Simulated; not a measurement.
# EuZn: parallel and opposed starts

A self-consistent run ends on one state, which hangs on the start. Several orders of EuZn are therefore started and their energies compared.

Program: an electronic-structure code. Level of theory: LDA with U = 7.8 eV on Eu f; plane-wave spin-polarised DFT, collinear, default PAW files, self-consistent single point. Results are calculated unless marked as measured.

### Step 1. The structure

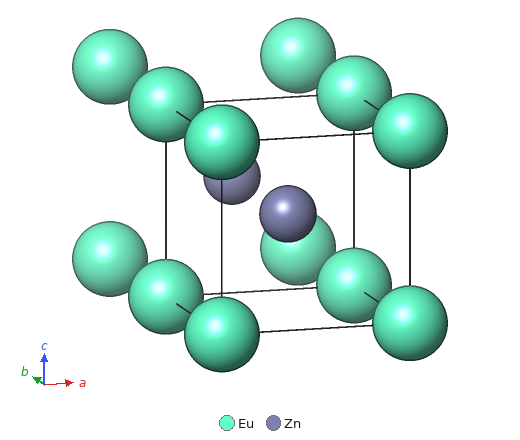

Start, viewed slightly off an axis; europium green, zinc blue. 1×2×1 cells are drawn. Some periodic images of atoms are drawn too.

Coordinates:

```cif
data_structure
_symmetry_space_group_name_H-M 'P 1'
_symmetry_Int_Tables_number 1
_cell_length_a 3.8080
_cell_length_b 3.8080
_cell_length_c 3.8080
_cell_angle_alpha 90.000
_cell_angle_beta 90.000
_cell_angle_gamma 90.000
_cell_volume 55.22
loop_
_atom_site_label
_atom_site_type_symbol
_atom_site_fract_x
_atom_site_fract_y
_atom_site_fract_z
_atom_site_occupancy
Eu1 Eu 0.00000 0.00000 0.00000 1
Zn2 Zn 0.50000 0.50000 0.50000 1
```

### Step 2. Order 1, typed as ferro +

The first start has every moment pointing the same way.

The input, input.yaml:

```yaml
crystal:
  lattice:
    - [3.808, 0.0, 0.0]
    - [0.0, 3.808, 0.0]
    - [0.0, 0.0, 3.808]
  atoms:
    - { symbol: Eu, position: [0.0, 0.0, 0.0], spin: 7.0 }
    - { symbol: Zn, position: [0.5, 0.5, 0.5] }
magnetization:
  spin_polarized: true
kpoints:
  mp_grid: { grid: [12, 12, 12] }
hamiltonian:
  xc: lda
  hubbard: { sites: [{ species: Eu, l: f, u_eff: 7.8 }] }
scf:
  occupations: { method: fermi_dirac, width: 0.1 }
checkpoint:
  write: ground.run
  compress: false
  write_wavefunctions: false
  write_every: 100000
```

On the command line:

```
$ dft run input.yaml --threads 2 --pin off --max-ram 5120MiB --backend cpu --events-out ev --progress --plain --runs-dir out
```

Numbers of over 12 decimals in the logs are rounded to 6 here.

Log:

```text
Eu: projections on atomic orbitals take those of the free atom [Kr 4d10] 4f7 5s2 5p6 5d0 6s2, of charge +0.00 (hamiltonian.pseudopotentials.projection_atoms); the dataset's partial waves leave at most 1.0e-3 of an orbital's norm unspanned inside its sphere
Zn: projections on atomic orbitals take those of the free atom [Ar] 3d10 4s2, of charge +0.00 (hamiltonian.pseudopotentials.projection_atoms); the dataset's partial waves leave at most 6.8e-7 of an orbital's norm unspanned inside its sphere
Engine: dft, aarch64-unknown-linux-gnu
Pseudopotentials: kind: paw
Pseudopotential: Eu, paw, valence charge 17, recommended cutoff 420 eV (normal), Eu.paw
Pseudopotential: Zn, paw, valence charge 12, recommended cutoff 420 eV (normal), Zn.paw
Functional definition: SPW92
  exchange = slater_x
  correlation = pw_c
Crystal: 2 atoms, lattice volume = 55.219 Å³
Basis set: ecut = 420 eV, 1045 PW (Γ)
Bands: 25, of which v1, the nominal top of the filled ones, is band 15 counted from 1 (14 counted from 0)
Symmetry: 48 space group operations
Space group: Pm-3m (ITA 221), of the structure as read, at distance tolerance 3.8e-5 Å
Magnetic group: BNS 221.92 (UNI 1594), of the structure as read, at distance tolerance 3.8e-5 Å
k-points: 84 of 1728
Non-local potential: Eu, projectors of the file, l = 0: 3, l = 1: 2, l = 2: 2, l = 3: 3
Non-local potential: Zn, projectors of the file, l = 0: 2, l = 1: 2, l = 2: 3, l = 3: 1
PAW form: soft (Blöchl's): semilocal exchange-correlation on the pseudo side does not see the compensation charge
PAW frozen core: Eu, regenerated for the run's functional, and the local potential with it (the file was generated under x = pbe(κ = 0.804, μ = 0.219515), c = pbe(β = 0.066725))
PAW frozen core: Zn, regenerated for the run's functional, and the local potential with it (the file was generated under x = pbe(κ = 0.804, μ = 0.219515), c = pbe(β = 0.066725))
PAW one-centre angular grid: Eu, 590 points (default); XC on 64 Gauss nodes
PAW one-centre angular grid: Zn, 590 points (default); XC on 64 Gauss nodes
Initial density: superposition of atomic densities (chi_scale 0.1, normalization cell)
Initial wavefunctions: pseudopotential atomic-orbital guess
Functional: x = slater, c = lda
SCF iter   1: F=—  HF=-11810.565116 eV  |F-HF|=—  |Δ(HF+E_count)|=         —  Δρ=6.09e-2 (↑6.09e-2 ↓3.56e-2)  dr2=2.83e0  dr2_m=5.74e-1  M=7.162 μB ∫|m|=7.163 μB  β_m=0.30  ethr=3.10e-3  ⟨swp⟩=5.8  Hψ=19973  notcnv=0  defer=53
preconditioner: auto → Kerker (q_TF=auto, 2.451 Å⁻¹)  [metal: Δε(μ)=0.004 eV  Ē_g=13.082 eV  σ=0.100 eV  W_gap=0.01  n_scr=18 (ndim 8)  ℏωp=26.0 eV  f_vac=0.000  D(μ)=1.40/eV (n_scr^D=6)]
spin=Collinear: Kerker preconditioning applied to the charge; magnetization (m = ρ↑ − ρ↓) channel mixes plain (no charge-response kernel on spin).
SCF iter   2: F=—  HF=-11810.993885 eV  |F-HF|=—  |Δ(HF+E_count)|=   4.29e-1  Δρ=3.60e-2 (↑3.60e-2 ↓2.20e-2)  dr2=9.92e-1  dr2_m=2.38e-1  M=7.177 μB ∫|m|=7.179 μB  β_m=0.44  ethr=3.10e-3  ⟨swp⟩=3.2  Hψ=10014  notcnv=0
SCF iter   3: F=—  HF=-11811.868120 eV  |F-HF|=—  |Δ(HF+E_count)|=   8.74e-1  Δρ=1.55e-2 (↑1.55e-2 ↓9.07e-3)  dr2=2.92e-1  dr2_m=3.34e-2  M=7.222 μB ∫|m|=7.225 μB  β_m=0.59  ethr=3.10e-3  ⟨swp⟩=2.9  Hψ=8664  notcnv=0
SCF iter   4: F=—  HF=-11812.020404 eV  |F-HF|=—  |Δ(HF+E_count)|=   1.52e-1  Δρ=5.55e-3 (↑5.36e-3 ↓5.55e-3)  dr2=4.22e-2  dr2_m=4.60e-4  M=7.249 μB ∫|m|=7.251 μB  β_m=0.53  ethr=1.01e-3  ⟨swp⟩=3.6  Hψ=10145  notcnv=0
SCF iter   5: F=—  HF=-11812.003243 eV  |F-HF|=—  |Δ(HF+E_count)|=   1.72e-2  Δρ=2.47e-3 (↑2.47e-3 ↓2.10e-3)  dr2=7.52e-3  dr2_m=1.02e-3  M=7.245 μB ∫|m|=7.248 μB  β_m=0.74  ethr=1.46e-4  ⟨swp⟩=2.0  Hψ=9033  notcnv=0
SCF iter   6: F=—  HF=-11812.011823 eV  |F-HF|=—  |Δ(HF+E_count)|=   8.58e-3  Δρ=6.66e-4 (↑6.17e-4 ↓6.66e-4)  dr2=1.26e-3  dr2_m=1.41e-5  M=7.239 μB ∫|m|=7.241 μB  β_m=0.87  ethr=2.59e-5  ⟨swp⟩=2.0  Hψ=5642  notcnv=0
SCF iter   7: F=—  HF=-11812.011945 eV  |F-HF|=—  |Δ(HF+E_count)|=   1.21e-4  Δρ=2.31e-4 (↑2.31e-4 ↓1.20e-4)  dr2=3.69e-5  dr2_m=4.46e-6  M=7.237 μB ∫|m|=7.240 μB  β_m=0.94  ethr=4.35e-6  ⟨swp⟩=2.7  Hψ=6521  notcnv=0
SCF iter   8: F=—  HF=-11812.011948 eV  |F-HF|=—  |Δ(HF+E_count)|=   2.92e-6  Δρ=3.28e-5 (↑3.28e-5 ↓2.05e-5)  dr2=1.54e-6  dr2_m=7.35e-8  M=7.238 μB ∫|m|=7.240 μB  β_m=0.94  ethr=1.27e-7  ⟨swp⟩=2.0  Hψ=6275  notcnv=0
Initial density: handed on by an earlier stage of this run
iter 1 solved again at ethr=5.90e-9 eV; its pass at ethr=3.45e-6 eV (dr2=1.71e-6 eV) is discarded
SCF iter   1: F=—  HF=-11812.011950 eV  |F-HF|=—  |Δ(HF+E_count)|=         —  Δρ=2.95e-5 (↑2.95e-5 ↓2.06e-5)  dr2=9.51e-7  dr2_m=6.98e-8  M=7.237 μB ∫|m|=7.240 μB  ethr=5.90e-9  ⟨swp⟩=2.3  Hψ=33465  notcnv=0
iteration 1: the SCF starts in the orbital order of the open f shells that the search before it chose, by its bands or by converging an SCF in each of two, with that order's moments; no other order was found more than 0.2 meV higher (one found slightly lower counts as degenerate)
preconditioner: auto → Kerker (q_TF=auto, 2.451 Å⁻¹)  [metal: Δε(μ)=0.027 eV  Ē_g=13.776 eV  σ=0.100 eV  W_gap=0.07  n_scr=18 (ndim 8)  ℏωp=26.0 eV  f_vac=0.000  D(μ)=1.26/eV (n_scr^D=6)]
spin=Collinear: Kerker preconditioning applied to the charge; magnetization (m = ρ↑ − ρ↓) channel mixes plain (no charge-response kernel on spin).
SCF iter   2: F=—  HF=-11812.011952 eV  |F-HF|=—  |Δ(HF+E_count)|=   1.90e-6  Δρ=4.68e-5 (↑4.68e-5 ↓4.58e-5)  dr2=3.16e-6  dr2_m=1.34e-8  M=7.237 μB ∫|m|=7.240 μB  β_m=0.30  ethr=3.28e-9  ⟨swp⟩=2.1  Hψ=6701  notcnv=0
SCF iter   3: F=—  HF=-11812.011951 eV  |F-HF|=—  |Δ(HF+E_count)|=   1.17e-6  Δρ=1.33e-5 (↑1.32e-5 ↓1.33e-5)  dr2=4.31e-7  dr2_m=9.91e-10  M=7.237 μB ∫|m|=7.240 μB  β_m=0.34  ethr=3.28e-9  ⟨swp⟩=2.3  Hψ=5895  notcnv=0
SCF iter   4: F=—  HF=-11812.011951 eV  |F-HF|=—  |Δ(HF+E_count)|=   9.69e-8  Δρ=5.78e-6 (↑5.69e-6 ↓5.78e-6)  dr2=1.35e-7  dr2_m=5.50e-10  M=7.237 μB ∫|m|=7.240 μB  β_m=0.60  ethr=1.49e-9  ⟨swp⟩=2.1  Hψ=5178  notcnv=0
SCF iter   5: F=-11812.011951 eV  HF=-11812.011951 eV  |F-HF|=4.71e-9  |Δ(HF+E_count)|=   6.78e-8  Δρ=2.39e-6 (↑2.39e-6 ↓1.83e-6)  dr2=7.50e-9  dr2_m=3.25e-10  M=7.237 μB ∫|m|=7.240 μB  ethr=3.45e-10  ⟨swp⟩=3.9  Hψ=10365  notcnv=0
SCF 1 converged in 5 iterations: F = -11812.011951 eV  dr2 = 7.50e-9
  greatest PAW one-centre occupation: 1.001 electrons in one spin orbital (limit 2), on the Eu atom at site 0 (counted from 0), in its partial waves of l = 0
SCF converged after 13 iterations (8 of them in the search for the orbital order of the open f shells)
Magnetization: 7.2374 μB (18.1187 up, 10.8813 down)
Absolute magnetization: 7.2413 μB (∫|ρ↑−ρ↓|, with the PAW one-centre terms)
Spin contamination: 0.0131 ħ² per cell (⟨S²⟩ above its minimum at these occupations)
Per-site moments (μB) at R_I (Å): [(6.962498, 1.360353), (0.048701, 1.360353)]
Free energy (F): -11812.011951 eV
Harris-Foulkes:  -11812.011951 eV  (|F-HF|=4.71e-9)
Internal energy: -11811.969638 eV  (E = F + TS)
E sigma→0 (E₀):  -11811.990795 eV
Entropy (-TS):   -0.042313 eV (-21.156 meV/atom)
Fermi energy:    9.351714 eV
--- Per-component energies (eV) ---
  E_band       = -18.671948
  E_kinetic    = 480.354637
  E_local      = -3704.498508  (includes V_loc(G=0)·N_el)
  E_nonlocal   = 1100.376126
  E_hartree    = 1505.478217
  E_xc         = -309.163924
  E_vxc        = -253.246219  (∫ρ·V_xc dr)
  E_hubbard    = 0.107163  (on-site DFT+U / exact-exchange correction)
  E_vhub       = -27.021237  (the Hubbard potential's part of the band-sum identity)
  E_paw        = -7945.862862  (= ΣΔE_a)
  E_vpaw       = -625.592316  (= ΣTr[D̂ρ^β])
  E_aug_tail   = -0.000324  (compensation charges beyond the density's cutoff)
  E_ewald      = -2941.452194
  E_core_change = 2.692030  (= ΣΔE_core)
  E_smearing   = -0.042313  (= −TS)
  E_closure    = -0.000000  (closes the sum)
  Σ components = -11812.011951   (vs F -11812.011951, Δ=0.00e0)
--- Band table (eV; the first three rows and the last of 168) ---
  k-point 0 ↑: bands = [... 11 lower, 6.2029, 6.2029, 6.2160, 6.2160, 6.2160, 6.3216, 9.8696, 9.8696, ... 6 higher]
  k-point 1 ↑: bands = [... 11 lower, 6.2096, 6.2096, 6.2114, 6.2207, 6.2207, 6.3209, 9.8347, 9.9013, ... 6 higher]
  k-point 2 ↑: bands = [... 11 lower, 6.1989, 6.2199, 6.2199, 6.2415, 6.2415, 6.3190, 9.5895, 9.9906, ... 6 higher]
  k-point 83 ↓: bands = [... 11 lower, 8.3999, 8.3999, 15.3557, 15.3557, 15.3557, 17.2701, 17.2701, 18.5496, ... 6 higher]
Occupation matrices written to <dir>
```

Run time: 15 s. Hardware: 2 threads of Arm Neoverse V2, shared host; peak memory 0.51 GiB.

The column dr2 measures how far the density is from self-consistency, as an energy; F and HF (Harris–Foulkes) agree once it is small.

Site moment by atom:

```
atom  site moment (μB)
 Eu1              6.96
 Zn2              0.05
```

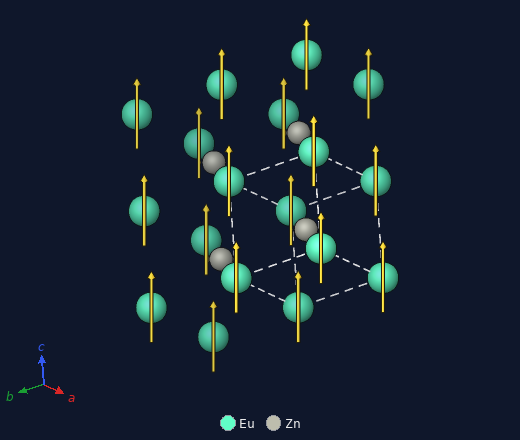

Site moment as arrows, the longest 6.96 μB. Up and down stand for the sign. Arrows give size and sign along the axis of quantisation, drawn up and down the page. 1×2×2 cells are drawn. Some periodic images of atoms are drawn too.

The run ends ferromagnetic, with moments up to 6.96 μB.

### Step 3. Order 2, typed as antiferro q=(0,1/2,1/2) +−

Wavevectors q are in fractions of the reciprocal vectors of the first cell as typed.

Now an order with opposed moments, at the same cutoff and smearing.

The cell is doubled to 4 atoms to hold this order.

input.yaml, the sections that differ from step 2:

```yaml
crystal:
  lattice:
    - [3.808, 0.0, 0.0]
    - [0.0, 7.616, 0.0]
    - [0.0, 3.808, 3.808]
  atoms:
    - { symbol: Eu, position: [0.0, 0.0, 0.0], spin: 7.0 }
    - { symbol: Eu, position: [0.0, 0.5, 0.0], spin: -7.0 }
    - { symbol: Zn, position: [0.5, 0.0, 0.5] }
    - { symbol: Zn, position: [0.5, 0.5, 0.5] }
kpoints:
  mp_grid: { grid: [12, 6, 12] }
# magnetization, hamiltonian, scf, checkpoint: as in step 2
```

Log:

```text
[...]
Crystal: 4 atoms, lattice volume = 110.439 Å³
Basis set: ecut = 420 eV, 2101 PW (Γ)
Bands: 45, of which v1, the nominal top of the filled ones, is band 29 counted from 1 (28 counted from 0)
Symmetry: 16 space group operations
[...]
k-points: 112 of 864
[...]
Starting magnetic order: antiferromagnet; a translation exchanges its spin sublattices: spin-degenerate at every k-point
[...]
SCF iter   1: F=—  HF=-23620.931672 eV  |F-HF|=—  |Δ(HF+E_count)|=         —  Δρ=5.04e-2 (↑5.04e-2 ↓5.04e-2)  dr2=5.85e0  dr2_m=1.16e0  M=-0.000 μB ∫|m|=14.354 μB  β_m=0.30  ethr=3.10e-3  ⟨swp⟩=5.9  Hψ=42476  notcnv=0  defer=88
[...]
SCF iter   5: F=-23624.039742 eV  HF=-23624.039742 eV  |F-HF|=3.96e-8  |Δ(HF+E_count)|=   6.89e-8  Δρ=2.78e-6 (↑2.75e-6 ↓2.78e-6)  dr2=2.35e-8  dr2_m=3.39e-10  M=0.000 μB ∫|m|=14.487 μB  ethr=1.72e-10  ⟨swp⟩=8.8  Hψ=36069  notcnv=0
SCF 1 converged in 5 iterations: F = -23624.039742 eV  dr2 = 2.35e-8
[...]
SCF converged after 13 iterations (8 of them in the search for the orbital order of the open f shells)
Magnetization: 0.0000 μB (29.0000 up, 29.0000 down)
Absolute magnetization: 14.4906 μB (∫|ρ↑−ρ↓|, with the PAW one-centre terms)
[...]
Per-site moments (μB) at R_I (Å): [(6.975442, 1.360353), (-6.975439, 1.360353), (1.337854676437298e-7, 1.360353), (1.3378546765669435e-7, 1.360353)]
Free energy (F): -23624.039742 eV
[...]
Internal energy: -23623.955252 eV  (E = F + TS)
E sigma→0 (E₀):  -23623.997497 eV
Entropy (-TS):   -0.084490 eV (-21.122 meV/atom)
Fermi energy:    9.316454 eV
[...]
--- Band table (eV; the first three rows and the last of 224) ---
  k-point 0 ↑: bands = [... 25 lower, 6.2688, 6.2692, 9.8691, 9.8691, 9.9125, 10.1881, 10.5445, 12.9601, ... 12 higher]
  k-point 1 ↑: bands = [... 25 lower, 6.2691, 6.2714, 9.2224, 9.9401, 10.1258, 10.1889, 10.8757, 12.7811, ... 12 higher]
  k-point 2 ↑: bands = [... 25 lower, 6.2692, 6.2783, 8.4812, 9.8646, 10.1474, 10.2912, 11.2545, 12.3930, ... 12 higher]
  k-point 111 ↓: bands = [... 25 lower, 6.2998, 6.4850, 8.3304, 8.4898, 9.2084, 9.7385, 11.8807, 12.1478, ... 12 higher]
Occupation matrices written to <dir>
```

Wall time 78 s (2 threads); peak memory 1.1 GiB.

Site moment by atom:

```
atom  site moment (μB)
 Eu1              6.98
 Eu2             -6.98
 Zn3              0.00
 Zn4              0.00
```

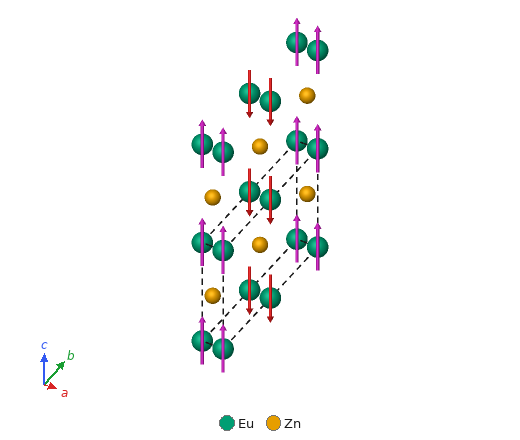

Site moment as arrows, the longest 6.98 μB. Up and down stand for the sign. Arrows give size and sign along the axis of quantisation, drawn up and down the page. The two directions have two colours. 1×1×2 cells are drawn. Some periodic images of atoms are drawn too.

The run ends antiferromagnetic, with moments up to 6.98 μB, 3.96 meV an atom below the first run in free energy.

(Part 1 of 2 ends here.)

[Logs and program files are shortened in this print: banners, set-up blocks, solver, clock and traceback lines can be left out without a mark of their own.]

[Logs are printed without paths, hosts, clocks, repeated set-up lines and the standing remarks that a program may print on its own settings, such as how far it seeks lower states.]

[Hosts, paths, dates, database ids (printed as entryN), source tags and the programs' standing remarks are cut or masked in the printed files.]

[Where a cell is said to come from a database of computed structures, the database is the Materials Project.]
